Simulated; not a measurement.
# Atoms in RhSb₂

RhSb₂ (space group P2₁/c, No. 14), with a = 6.663 Å, b = 6.604 Å, c = 6.740 Å and β = 116.2°. The picture shows the structure after relaxing cell and atoms with r²SCAN.

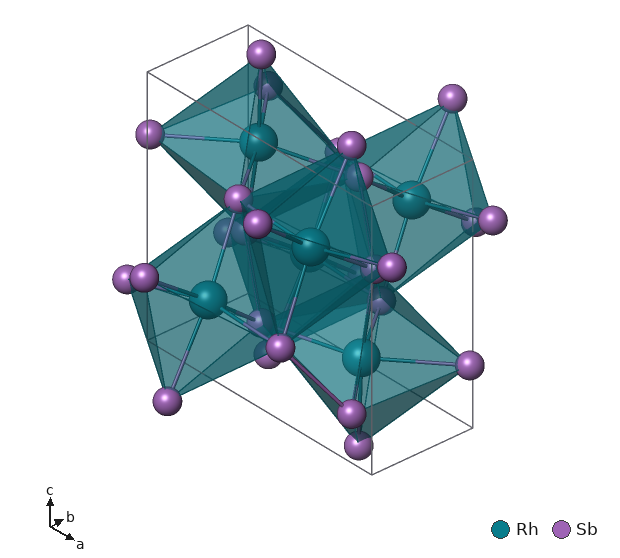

The Rh atoms sit inside the shaded polyhedra. The frame is the conventional cell. Atoms beyond the cell are drawn where they complete the neighbours of those inside.

Each Rh has six Sb neighbours, 2.60–2.69 Å away, at the corners of a distorted octahedron. The RhSb₆ octahedra share edges and corners with one another. Each Sb is bound to three Rh and one Sb. The bonds link all atoms into one three-dimensional net.

With 4 formula units in a cell of 266.0 Å³ the density is 8.65 g/cm³.

Measured cost: 3.6 min on 8 threads of Arm Neoverse V2, shared host (cell relaxation, r2SCAN, Sb2Rh, 12 atoms, k-mesh 6×4×6, cutoff 500 eV).
